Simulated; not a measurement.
# How the magnetic order of AlFe₃ melts

AlFe₃ (space group Fm3̄m, No. 225), with a = 5.774 Å. Classical Heisenberg spins (648 of them), simulated by Monte Carlo with exchange couplings computed with PBEsol.

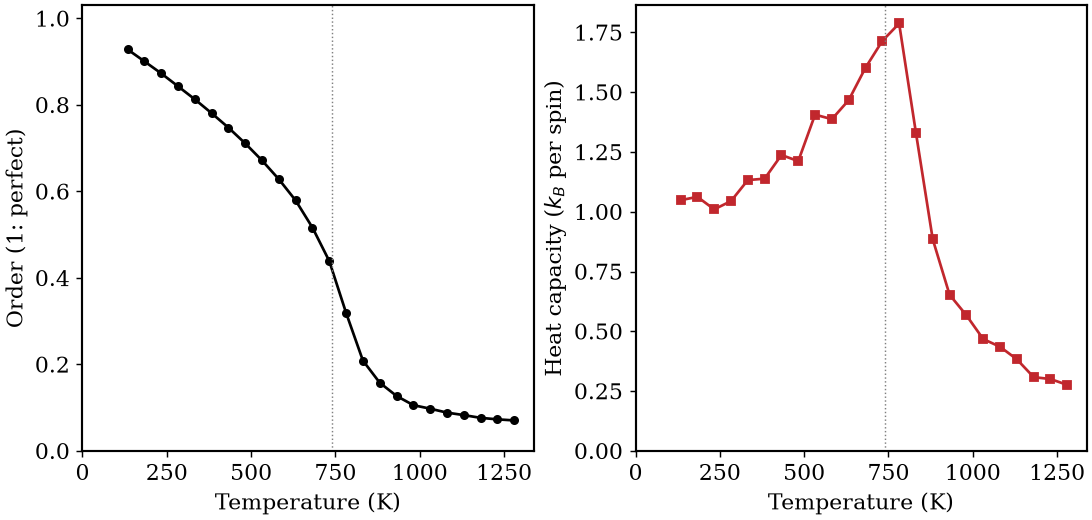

The heat capacity peaks near 741 K, where the ferromagnetic order breaks down; the grid of temperatures makes this uncertain by some 50 K. Mean-field theory with the same couplings puts the transition at 1135 K, about 50 % higher, because it leaves out the fluctuations of neighbouring spins. Couplings and temperature belong to the order that was computed; the real material may order differently. Above the peak a little order remains because the simulated piece of crystal is finite, and the scatter of the points is statistical. Towards low temperature the heat capacity tends to one k_B per spin, not to zero: the spins are classical vectors.

Whether AlFe₃ takes this structure at room conditions isn't tested here.

Cost of the run (SCF, exchange couplings and bands, from a saved state, PBEsol, spin-polarised, AlFe3, 4 atoms, k-mesh 12×12×12, cutoff 420 eV): 7.6 min of wall time on 4 threads of Arm Neoverse V1, shared host. The earlier runs whose files it reads are not counted.
